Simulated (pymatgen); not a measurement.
# FeSb₂S₄: X-ray and neutron lines compared

Berthierite (FeSb₂S₄) in the orthorhombic space group Pnma, with a = 11.401 Å, b = 3.758 Å and c = 14.148 Å. The two patterns below are simulations from the same structure, for Cu Kα radiation (1.5418 Å) and neutrons of 1 Å (without magnetic scattering). The axis Q = 4π sin θ/λ doesn’t depend on the wavelength, so lines of the same planes stand at the same place.

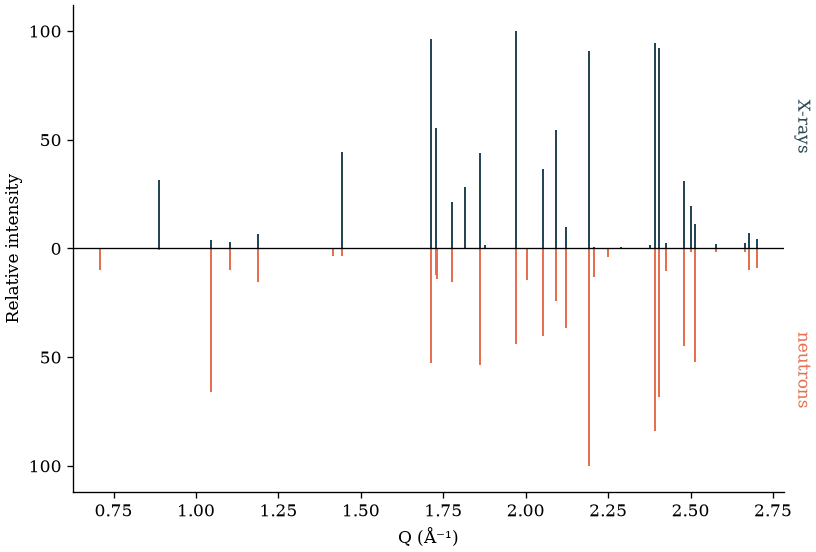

In the range that both cover, (112) (d = 3.187 Å) is the strongest line with X-rays and (212) (d = 2.868 Å) with neutrons. (102) goes from 4 % with X-rays to 66 % with neutrons. (112) goes from 100 % with X-rays to 44 % with neutrons. X-rays scatter from electrons, so Sb with 51 of them outweighs S with 16, and the atoms' scattering falls off towards high Q. Neutrons scatter from nuclei, without such a fall-off, and with scattering lengths that have nothing to do with the number of electrons: 5.6 fm for Sb, 9.4 fm for Fe and 2.8 fm for S. Both patterns are scaled to their strongest line in the range shown; lines under about 0.5 % are missing.

Run times and hardware (pymatgen, FeSb2S4), all on 1 thread of Arm Neoverse N1, shared host:

| run | wall time |
| --- | --- |
| X-ray powder pattern | 2.2 s |
| neutron powder pattern | 2.1 s |
